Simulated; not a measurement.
# Li2MnN2: parallel and opposed starts

Wanted: the moments of Li2MnN2 and the energy of each order that was tried.

Main program and level: unnamed code; LDA with U = 4 eV on Mn d; plane-wave spin-polarised DFT, collinear, default PAW files, self-consistent single point.

## Step 1: The starting structure

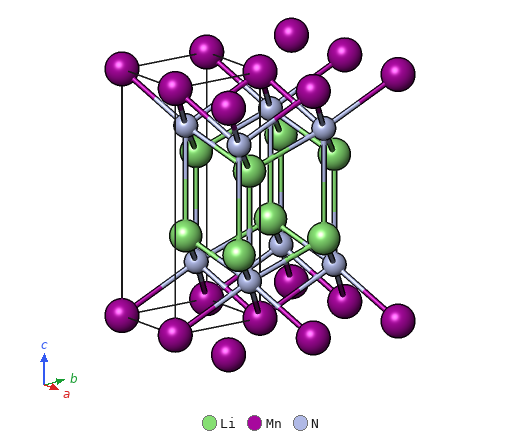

The cell as given, slightly off an axis (lithium green, manganese purple, nitrogen light blue). 2×2×1 cells are drawn. Bonds to atoms that aren't drawn are left out. Some periodic images of atoms are drawn too.

## Step 2: Order 1, typed as ferro +

The first start has every moment pointing the same way.

input.yaml reads:

```yaml
crystal:
  lattice:
    - [3.0263108743, 0.0, 0.0]
    - [-1.5131554371, 2.6208620969, 0.0]
    - [0.0, 0.0, 5.4232150044]
  atoms:
    - { symbol: Li, position: [0.66666667, 0.33333333, 0.353737] }
    - { symbol: Li, position: [0.33333333, 0.66666667, 0.646263] }
    - { symbol: Mn, position: [0.0, 0.0, 0.0], spin: 4.5 }
    - { symbol: "N", position: [0.66666667, 0.33333333, 0.800681] }
    - { symbol: "N", position: [0.33333333, 0.66666667, 0.199319] }
magnetization:
  spin_polarized: true
kpoints:
  mp_grid: { grid: [10, 10, 6] }
hamiltonian:
  xc: lda
  hubbard:
    sites: [{ species: Mn, l: d, u_eff: 4.0 }]
    projectors: ortho-atomic
scf:
  occupations: { method: fermi_dirac, width: 0.05 }
checkpoint:
  write: ground.run
  compress: false
  write_wavefunctions: false
  write_every: 100000
```

Command:

```console
$ dft run input.yaml --threads 4 --pin off --max-ram 8192MiB --backend cpu --events-out ev --progress --plain --runs-dir out
```

Numbers of over 12 decimals in the logs are rounded to 6 here.

The log of the run:

```text
Engine: dft, aarch64-unknown-linux-gnu
Pseudopotentials: kind: paw
Pseudopotential: Li, paw, valence charge 3, recommended cutoff 420 eV (normal), Li.paw
Pseudopotential: Mn, paw, valence charge 15, recommended cutoff 420 eV (normal), Mn.paw
Pseudopotential: N, paw, valence charge 5, recommended cutoff 420 eV (normal), N.paw
Functional definition: SPW92
  exchange = slater_x
  correlation = pw_c
Crystal: 5 atoms, lattice volume = 43.014 Å³
Basis set: ecut = 420 eV, 835 PW (Γ)
Bands: 23, of which v1, the nominal top of the filled ones, is band 16 counted from 1 (15 counted from 0)
Symmetry: 12 space group operations
Space group: P-3m1 (ITA 164), of the structure as read, at distance tolerance 3.5e-5 Å
Magnetic group: BNS 164.85 (UNI 1315), of the structure as read, at distance tolerance 3.5e-5 Å
k-points: 72 of 600
Non-local potential: Li, projectors of the file, l = 0: 3, l = 1: 2, l = 2: 1
Non-local potential: Mn, projectors of the file, l = 0: 3, l = 1: 2, l = 2: 3, l = 3: 1
Non-local potential: N, projectors of the file, l = 0: 2, l = 1: 2, l = 2: 1
PAW form: soft (Blöchl's): semilocal exchange-correlation on the pseudo side does not see the compensation charge
PAW frozen core: Mn, regenerated for the run's functional, and the local potential with it (the file was generated under x = pbe(κ = 0.804, μ = 0.219515), c = pbe(β = 0.066725))
PAW frozen core: N, regenerated for the run's functional, and the local potential with it (the file was generated under x = pbe(κ = 0.804, μ = 0.219515), c = pbe(β = 0.066725))
PAW one-centre angular grid: Li, 110 points (default); XC on 64 Gauss nodes
PAW one-centre angular grid: Mn, 590 points (default); XC on 64 Gauss nodes
PAW one-centre angular grid: N, 110 points (default); XC on 64 Gauss nodes
Initial density: superposition of atomic densities (chi_scale 0.1, normalization cell, long waves kept (reshape's long-wave potential 0.09 eV rms))
Starting moments: Σ|m| = 4.5 μB on 1 of 5 sites
Initial wavefunctions: pseudopotential atomic-orbital guess
Functional: x = slater, c = lda
SCF iter   1: F=—  HF=-4991.584468 eV  |F-HF|=—  |Δ(HF+E_count)|=         —  Δρ=5.60e-2 (↑3.96e-2 ↓5.60e-2)  dr2=1.28e0  dr2_m=6.53e-1  M=3.001 μB ∫|m|=4.399 μB  β_m=0.30  ethr=3.10e-3  ⟨swp⟩=4.6  Hψ=12477  notcnv=0
preconditioner: auto → none  [insulator: Δε(μ)=0.279 eV  Ē_g=11.781 eV  σ=0.050 eV  W_gap=0.88  n_scr=10 (ndim 8)  ℏωp=24.7 eV  f_vac=0.000  D(μ)=0.03/eV (n_scr^D=0)  ε∞_Penn≈5.4]
SCF iter   2: F=—  HF=-4991.716261 eV  |F-HF|=—  |Δ(HF+E_count)|=   1.32e-1  Δρ=4.06e-2 (↑2.77e-2 ↓4.06e-2)  dr2=3.44e-1  dr2_m=3.45e-1  M=3.002 μB ∫|m|=4.301 μB  β_m=0.30  ethr=3.10e-3  ⟨swp⟩=2.1  Hψ=5526  notcnv=0  defer=219
SCF iter   3: F=—  HF=-4991.904696 eV  |F-HF|=—  |Δ(HF+E_count)|=   1.88e-1  Δρ=3.20e-2 (↑3.20e-2 ↓2.48e-2)  dr2=1.99e-1  dr2_m=2.77e-1  M=3.000 μB ∫|m|=4.190 μB  β_m=0.30  ethr=1.11e-3  ⟨swp⟩=2.1  Hψ=4646  notcnv=0  defer=219
SCF iter   4: F=—  HF=-4992.015326 eV  |F-HF|=—  |Δ(HF+E_count)|=   1.11e-1  Δρ=2.13e-2 (↑2.13e-2 ↓1.95e-2)  dr2=2.42e-2  dr2_m=1.53e-1  M=3.000 μB ∫|m|=4.125 μB  β_m=0.30  ethr=6.42e-4  ⟨swp⟩=2.1  Hψ=4922  notcnv=0  defer=240
SCF iter   5: F=—  HF=-4992.088268 eV  |F-HF|=—  |Δ(HF+E_count)|=   7.29e-2  Δρ=1.59e-2 (↑1.59e-2 ↓1.51e-2)  dr2=5.55e-4  dr2_m=9.41e-2  M=3.000 μB ∫|m|=4.072 μB  β_m=0.30  ethr=7.80e-5  ⟨swp⟩=2.9  Hψ=5400  notcnv=0  defer=239
SCF iter   6: F=—  HF=-4992.130115 eV  |F-HF|=—  |Δ(HF+E_count)|=   4.18e-2  Δρ=1.29e-2 (↑1.29e-2 ↓1.20e-2)  dr2=2.85e-4  dr2_m=6.11e-2  M=3.000 μB ∫|m|=4.023 μB  β_m=0.30  ethr=1.79e-6  ⟨swp⟩=2.0  Hψ=5738  notcnv=0  defer=239
SCF iter   7: F=—  HF=-4992.155305 eV  |F-HF|=—  |Δ(HF+E_count)|=   2.52e-2  Δρ=1.02e-2 (↑9.78e-3 ↓1.02e-2)  dr2=9.76e-5  dr2_m=3.92e-2  M=3.000 μB ∫|m|=3.982 μB  β_m=0.30  ethr=9.20e-7  ⟨swp⟩=2.1  Hψ=5619  notcnv=0  defer=239
SCF iter   8: F=—  HF=-4992.170884 eV  |F-HF|=—  |Δ(HF+E_count)|=   1.56e-2  Δρ=8.61e-3 (↑8.61e-3 ↓8.13e-3)  dr2=6.62e-5  dr2_m=2.76e-2  M=3.000 μB ∫|m|=3.945 μB  β_m=0.30  ethr=3.15e-7  ⟨swp⟩=2.0  Hψ=5623  notcnv=0  defer=239
SCF iter   9: F=—  HF=-4992.180942 eV  |F-HF|=—  |Δ(HF+E_count)|=   1.01e-2  Δρ=7.34e-3 (↑7.34e-3 ↓6.68e-3)  dr2=1.29e-4  dr2_m=1.94e-2  M=3.000 μB ∫|m|=3.913 μB  β_m=0.30  ethr=2.14e-7  ⟨swp⟩=2.0  Hψ=5448  notcnv=0  defer=239
Mixer restart at iter 9: flushing history
spin-set hold released at iteration 9 (site moments contracting): the magnetisation degrees of freedom join the quasi-Newton model from the next iteration; the mixer history was flushed
SCF iter  10: F=—  HF=-4992.187554 eV  |F-HF|=—  |Δ(HF+E_count)|=   6.61e-3  Δρ=5.87e-3 (↑5.79e-3 ↓5.87e-3)  dr2=8.31e-5  dr2_m=1.34e-2  M=3.000 μB ∫|m|=3.886 μB  β_m=0.50  ethr=2.14e-7  ⟨swp⟩=2.4  Hψ=5838  notcnv=0  defer=239
SCF iter  11: F=—  HF=-4992.205534 eV  |F-HF|=—  |Δ(HF+E_count)|=   1.80e-2  Δρ=7.45e-3 (↑7.45e-3 ↓1.38e-3)  dr2=3.57e-2  dr2_m=3.82e-3  M=3.000 μB ∫|m|=3.784 μB  β_m=0.42  ethr=2.14e-7  ⟨swp⟩=2.9  Hψ=6918  notcnv=0  defer=239
SCF iter  12: F=—  HF=-4992.202240 eV  |F-HF|=—  |Δ(HF+E_count)|=   3.29e-3  Δρ=1.68e-3 (↑1.18e-3 ↓1.68e-3)  dr2=2.96e-4  dr2_m=7.74e-4  M=3.000 μB ∫|m|=3.741 μB  β_m=0.71  ethr=2.14e-7  ⟨swp⟩=3.1  Hψ=7455  notcnv=0  defer=243
SCF iter  13: F=—  HF=-4992.202770 eV  |F-HF|=—  |Δ(HF+E_count)|=   5.30e-4  Δρ=5.16e-4 (↑5.16e-4 ↓5.11e-4)  dr2=6.31e-7  dr2_m=1.04e-4  M=3.000 μB ∫|m|=3.722 μB  β_m=0.86  ethr=2.14e-7  ⟨swp⟩=2.0  Hψ=4924  notcnv=0  defer=243
SCF iter  14: F=—  HF=-4992.202851 eV  |F-HF|=—  |Δ(HF+E_count)|=   8.12e-5  Δρ=7.83e-5 (↑4.48e-5 ↓7.83e-5)  dr2=1.45e-6  dr2_m=1.36e-6  M=3.000 μB ∫|m|=3.712 μB  β_m=0.93  ethr=2.03e-9  ⟨swp⟩=3.0  Hψ=6406  notcnv=0  defer=243
SCF iter  15: F=—  HF=-4992.202854 eV  |F-HF|=—  |Δ(HF+E_count)|=   2.56e-6  Δρ=4.35e-5 (↑4.35e-5 ↓2.74e-5)  dr2=5.42e-6  dr2_m=4.55e-8  M=3.000 μB ∫|m|=3.710 μB  β_m=0.67  ethr=2.03e-9  ⟨swp⟩=2.3  Hψ=5224  notcnv=0  defer=243
SCF iter  16: F=-4992.202852 eV  HF=-4992.202852 eV  |F-HF|=8.67e-9  |Δ(HF+E_count)|=   1.55e-6  Δρ=5.95e-6 (↑4.92e-6 ↓5.95e-6)  dr2=1.46e-8  dr2_m=6.95e-9  M=3.000 μB ∫|m|=3.710 μB  ethr=3.23e-10  ⟨swp⟩=1.4  Hψ=8495  notcnv=0
SCF 1 converged in 16 iterations: F = -4992.202852 eV  dr2 = 1.46e-8
  greatest PAW one-centre occupation: 1.001 electrons in one spin orbital (limit 2), on the Mn atom at site 2 (counted from 0), in its partial waves of l = 1
SCF converged after 16 iterations
Magnetization: 3.0000 μB (17.0000 up, 14.0000 down)
Absolute magnetization: 3.7105 μB (∫|ρ↑−ρ↓|, with the PAW one-centre terms)
Spin contamination: 0.2085 ħ² per cell (⟨S²⟩ above its minimum at these occupations)
Per-site moments (μB) at R_I (Å): [(-0.00764733, 0.799246), (-0.00764733, 0.799246), (2.962250, 0.847515), (-0.141963, 0.799246), (-0.141963, 0.799246)]
Free energy (F): -4992.202852 eV
Harris-Foulkes:  -4992.202852 eV  (|F-HF|=8.67e-9)
Internal energy: -4992.202840 eV  (E = F + TS)
E sigma→0 (E₀):  -4992.202846 eV
Entropy (-TS):   -0.000013 eV (-0.003 meV/atom)
Fermi energy:    9.507625 eV
--- Per-component energies (eV) ---
  E_band       = -442.651878
  E_kinetic    = 606.428679
  E_local      = -3331.533050  (includes V_loc(G=0)·N_el)
  E_nonlocal   = 271.992750
  E_hartree    = 1348.761041
  E_xc         = -254.225268
  E_vxc        = -326.506478  (∫ρ·V_xc dr)
  E_hubbard    = 2.421011  (on-site DFT+U / exact-exchange correction)
  E_vhub       = -5.891660  (the Hubbard potential's part of the band-sum identity)
  E_paw        = -1511.901181  (= ΣΔE_a)
  E_vpaw       = -354.669704  (= ΣTr[D̂ρ^β])
  E_aug_tail   = 0.000157  (compensation charges beyond the density's cutoff)
  E_ewald      = -2124.691020
  E_core_change = 0.544041  (= ΣΔE_core)
  E_smearing   = -0.000013  (= −TS)
  E_closure    = -0.000000  (closes the sum)
  Σ components = -4992.202852   (vs F -4992.202852, Δ=0.00e0)
Occupation matrices written to <dir>
```

Wall time 3.7 s (4 threads of Arm Neoverse V1, shared host); peak memory 0.43 GiB.

Site moment by atom:

```csv
atom,site moment (μB)
Li1,-0.01
Li2,-0.01
Mn3,2.96
N4,-0.14
N5,-0.14
```

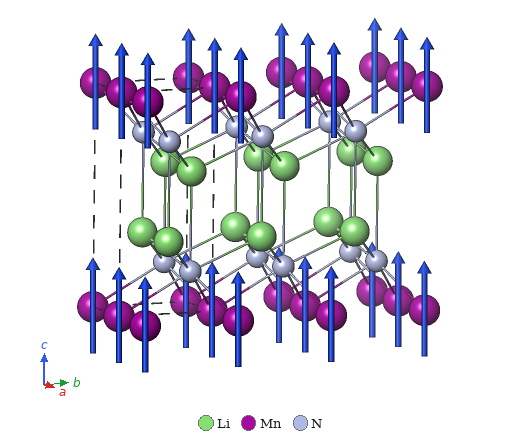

Site moment as arrows, the longest 2.96 μB. Up and down stand for the sign. Arrows give size and sign along the axis of quantisation, drawn up and down the page. Bonds to atoms that aren't drawn are left out. 2×3×1 cells are drawn. Some periodic images of atoms are drawn too.

The run ends ferromagnetic, with moments up to 2.96 μB.

## Step 3: Start 2: antiferro q=(0,1/2,1/2) +−

Wavevectors q are in fractions of the reciprocal vectors of the first cell as typed.

Now an order with opposed moments, at the same cutoff and smearing.

The shells start from the occupation matrices of the lowest run so far, in the hope that the orders share one orbital state.

This order needs a doubled cell of 10 atoms.

input.yaml reads:

```yaml
crystal:
  lattice:
    - [3.0263108743, 0.0, 0.0]
    - [-3.0263108742, 5.2417241938, 0.0]
    - [-1.5131554371, 2.6208620969, 5.4232150044]
  atoms:
    - { symbol: Li, position: [0.66666667, 0.989798165, 0.353737] }
    - { symbol: Li, position: [0.66666667, 0.489798165, 0.353737] }
    - { symbol: Li, position: [0.33333333, 0.010201835, 0.646263] }
    - { symbol: Li, position: [0.33333333, 0.510201835, 0.646263] }
    - { symbol: Mn, position: [0.0, 0.0, 0.0], spin: 4.5 }
    - { symbol: Mn, position: [0.0, 0.5, 0.0], spin: -4.5 }
    - { symbol: "N", position: [0.66666667, 0.766326165, 0.800681] }
    - { symbol: "N", position: [0.66666667, 0.266326165, 0.800681] }
    - { symbol: "N", position: [0.33333333, 0.233673835, 0.199319] }
    - { symbol: "N", position: [0.33333333, 0.733673835, 0.199319] }
magnetization:
  spin_polarized: true
kpoints:
  mp_grid: { grid: [10, 10, 10] }
hamiltonian:
  xc: lda
  hubbard:
    occupation_matrices:
      a2_more:
        matrix:
          - [0.991, 0.0, 0.0, 0.0, 0.0]
          - [0.0, 0.7889, 0.0, 0.0, -0.1497]
          - [0.0, 0.0, 0.7889, -0.1497, 0.0]
          - [0.0, 0.0, -0.1497, 0.8825, 0.0]
          - [0.0, -0.1497, 0.0, 0.0, 0.8825]
      a2_less:
        matrix:
          - [0.1015, 0.0, 0.0, 0.0, 0.0]
          - [0.0, 0.2715, 0.0, 0.0, 0.1107]
          - [0.0, 0.0, 0.2715, 0.1107, 0.0]
          - [0.0, 0.0, 0.1107, 0.1942, 0.0]
          - [0.0, 0.1107, 0.0, 0.0, 0.1942]
    sites:
      - { site: 4, l: d, u_eff: 4.0, starting_ns: [{ spin: up, occupation_matrix: a2_more }, { spin: down, occupation_matrix: a2_less }] }
      - { site: 5, l: d, u_eff: 4.0, starting_ns: [{ spin: up, occupation_matrix: a2_less }, { spin: down, occupation_matrix: a2_more }] }
    projectors: ortho-atomic
scf:
  occupations: { method: fermi_dirac, width: 0.05 }
  lower_state_search: "off"
checkpoint:
  write: ground.run
  compress: false
  write_wavefunctions: false
  write_every: 100000
```

The log of the run:

```text
[...]
Crystal: 10 atoms, lattice volume = 86.029 Å³
Basis set: ecut = 420 eV, 1679 PW (Γ)
Bands: 46, of which v1, the nominal top of the filled ones, is band 31 counted from 1 (30 counted from 0)
Symmetry: 4 space group operations
[...]
k-points: 282 of 1000
[...]
Starting moments: Σ|m| = 9 μB on 2 of 10 sites
Starting magnetic order: antiferromagnet; a translation exchanges its spin sublattices: spin-degenerate at every k-point
[...]
the translation (0, 0.5, 0) carries every atom to within crystal.symmetry.tolerance of an atom of its element with the starting moment reversed, but both spin channels are solved: the dense FFT box has an odd point count along it
SCF iter   1: F=—  HF=-9983.887287 eV  |F-HF|=—  |Δ(HF+E_count)|=         —  Δρ=5.58e-2 (↑5.58e-2 ↓5.58e-2)  dr2=2.74e0  dr2_m=1.91e0  M=0.000 μB ∫|m|=7.685 μB  β_m=0.30  ethr=3.10e-3  ⟨swp⟩=5.1  Hψ=90180  notcnv=0  defer=796
[...]
spin=Collinear: Resta preconditioning applied to the charge; magnetization (m = ρ↑ − ρ↓) channel mixes plain (no charge-response kernel on spin).
SCF iter   2: F=—  HF=-9983.960765 eV  |F-HF|=—  |Δ(HF+E_count)|=   7.35e-2  Δρ=4.09e-2 (↑4.09e-2 ↓4.09e-2)  dr2=1.02e0  dr2_m=1.06e0  M=-0.000 μB ∫|m|=7.610 μB  β_m=0.30  ethr=3.10e-3  ⟨swp⟩=2.0  Hψ=35514  notcnv=0  defer=3154
[...]
SCF iter  16: F=-9984.258014 eV  HF=-9984.258014 eV  |F-HF|=2.78e-9  |Δ(HF+E_count)|=   1.95e-8  Δρ=1.70e-6 (↑1.26e-6 ↓1.70e-6)  dr2=3.71e-9  dr2_m=8.86e-10  M=-0.000 μB ∫|m|=7.156 μB  ethr=7.01e-11  ⟨swp⟩=1.0  Hψ=66143  notcnv=0
SCF 1 converged in 16 iterations: F = -9984.258014 eV  dr2 = 3.71e-9
[...]
SCF converged after 16 iterations
an eigenvalue changed by more than its tolerance at an iteration that met the thresholds in force, so the SCF went on 1 time: the last check found none over its tolerance
Magnetization: -0.0000 μB (31.0000 up, 31.0000 down)
Absolute magnetization: 7.1677 μB (∫|ρ↑−ρ↓|, with the PAW one-centre terms)
[...]
Per-site moments (μB) at R_I (Å): [(0.00850279, 0.799246), (-0.00850278, 0.799246), (0.00850279, 0.799246), (-0.00850278, 0.799246), (2.862261, 0.847515), (-2.862263, 0.847515), (0.045805, 0.799246), (-0.045805, 0.799246), (0.045805, 0.799246), (-0.045805, 0.799246)]
Free energy (F): -9984.258014 eV
[...]
Internal energy: -9984.258011 eV  (E = F + TS)
E sigma→0 (E₀):  -9984.258012 eV
Entropy (-TS):   -0.000003 eV (-0.000 meV/atom)
Fermi energy:    9.505726 eV
[...]
--- Specified on-site occupations, and those of the state reported ---
  electrons in the specified blocks: 10.7334 specified, 10.7553 found
  site 4 (l=d) ↑: largest change of an orbital's occupation 0.0366; electrons 4.3338 specified, 4.2891 found; spectral distance 0.0372
  site 5 (l=d) ↓: largest change of an orbital's occupation 0.0366; electrons 4.3338 specified, 4.2891 found; spectral distance 0.0372
[...]
Occupation matrices written to <dir>
```

Run time: 54 s. Hardware: 4 threads; peak memory 1.9 GiB.

Site moment by atom:

```csv
atom,site moment (μB)
Li1,0.01
Li2,-0.01
Li3,0.01
Li4,-0.01
Mn5,2.86
Mn6,-2.86
N7,0.05
N8,-0.05
N9,0.05
N10,-0.05
```

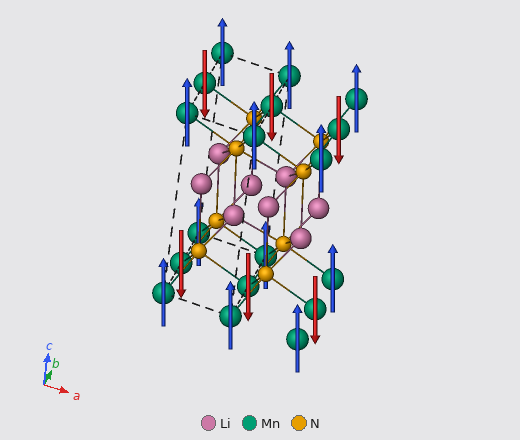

Site moment as arrows, the longest 2.86 μB. Up and down stand for the sign. Arrows give size and sign along the axis of quantisation, drawn up and down the page. The two directions have two colours. Bonds to atoms that aren't drawn are left out. 2×1×1 cells are drawn. Some periodic images of atoms are drawn too.

The run ends antiferromagnetic, with moments up to 2.86 μB, 14.8 meV an atom above the first run in free energy.

## Step 4: Run 3 (antiferro q=(0,1/2,0) +−)

A self-consistent run from these starting moments shows which magnetic state they lead to.

The shells start from the occupation matrices of the lowest run so far, in the hope that the orders share one orbital state.

This order needs a doubled cell of 10 atoms.

This run holds the same structure in another cell (c 6.210 → 5.423 Å, α 60.8 → 90.0°, β 104.1 → 90.0°).

input.yaml, the sections that differ from step 3:

```yaml
crystal:
  lattice:
    - [3.0263108743, 0.0, 0.0]
    - [-3.0263108742, 5.2417241938, 0.0]
    - [0.0, 0.0, 5.4232150044]
  atoms:
    - { symbol: Li, position: [0.66666667, 0.166666665, 0.353737] }
    - { symbol: Li, position: [0.66666667, 0.666666665, 0.353737] }
    - { symbol: Li, position: [0.33333333, 0.333333335, 0.646263] }
    - { symbol: Li, position: [0.33333333, 0.833333335, 0.646263] }
    - { symbol: Mn, position: [0.0, 0.0, 0.0], spin: 4.5 }
    - { symbol: Mn, position: [0.0, 0.5, 0.0], spin: -4.5 }
    - { symbol: "N", position: [0.66666667, 0.166666665, 0.800681] }
    - { symbol: "N", position: [0.66666667, 0.666666665, 0.800681] }
    - { symbol: "N", position: [0.33333333, 0.333333335, 0.199319] }
    - { symbol: "N", position: [0.33333333, 0.833333335, 0.199319] }
kpoints:
  mp_grid: { grid: [10, 5, 6] }
# magnetization, hamiltonian, scf, checkpoint: as in step 3
```

The log of the run:

```text
[...]
Crystal: 10 atoms, lattice volume = 86.029 Å³
Basis set: ecut = 420 eV, 1677 PW (Γ)
Bands: 46, of which v1, the nominal top of the filled ones, is band 31 counted from 1 (30 counted from 0)
Symmetry: 4 space group operations
[...]
k-points: 96 of 300
[...]
Starting moments: Σ|m| = 9 μB on 2 of 10 sites
[...]
Free energy (F): -9984.257394 eV
[...]
Internal energy: -9984.257391 eV  (E = F + TS)
E sigma→0 (E₀):  -9984.257393 eV
Entropy (-TS):   -0.000003 eV (-0.000 meV/atom)
Fermi energy:    9.513129 eV
[...]
--- Specified on-site occupations, and those of the state reported ---
  electrons in the specified blocks: 10.7334 specified, 10.7552 found
[...]
Occupation matrices written to <dir>
[key lines of the parts left out:]
SCF converged after 17 iterations
Magnetization: -0.0000 μB (31.0000 up, 31.0000 down)
```

Run time: 23 s. Hardware: 4 threads; peak memory 0.92 GiB.

[end of part 1 of 2]

[Logs and program files are shortened in this print: banners, set-up blocks, solver, clock and traceback lines can be left out without a mark of their own.]

[Logs are printed without paths, hosts, clocks, repeated set-up lines and the standing remarks that a program may print on its own settings, such as how far it seeks lower states.]

[Hosts, paths, dates, database ids (printed as entryN), source tags and the programs' standing remarks are cut or masked in the printed files.]

[Where a cell is said to come from a database of computed structures, the database is the Materials Project.]
